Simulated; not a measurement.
# Magnetic order in a calculation of Gd₂BiO₂

Gd₂BiO₂ (space group I4/mmm, No. 139). Collinear spins, PBE. Red arrows stand for moments up, blue ones for moments down; the arrows' direction in space is only a way to draw them. Other atoms are drawn small. Thin lines mark a cell that repeats in the calculation.

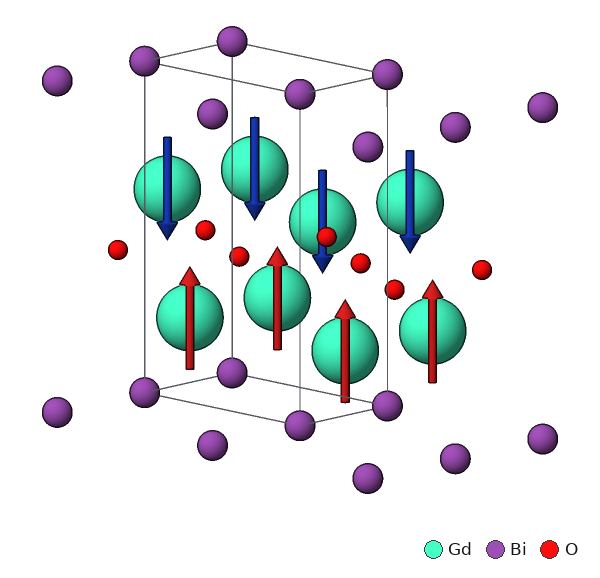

The Gd atoms carry 6.76 μB each, as the program attributes them to the atoms. Counted once each, as many moments point up as down, so the order is antiferromagnetic; the picture shows some atoms more than once. Seen from any one Gd atom, all four Gd at 3.58 Å are antiparallel; all four Gd at 3.91 Å are parallel; the one Gd at 4.54 Å is antiparallel. Without a Hubbard U, PBE tends to make the moments of such a compound too small and may leave it a metal where the real one insulates. Whether this order is the lowest in energy takes runs of other orders to tell.

Cost of the run (SCF and magnetic anisotropy, from a saved state, PBE, spin-polarised, Gd2BiO2, 5 atoms, k-mesh 10×10×10, cutoff 420 eV): 2.7 min of wall time on 4 threads of Arm Neoverse V1, shared host. The earlier runs whose files it reads are not counted.
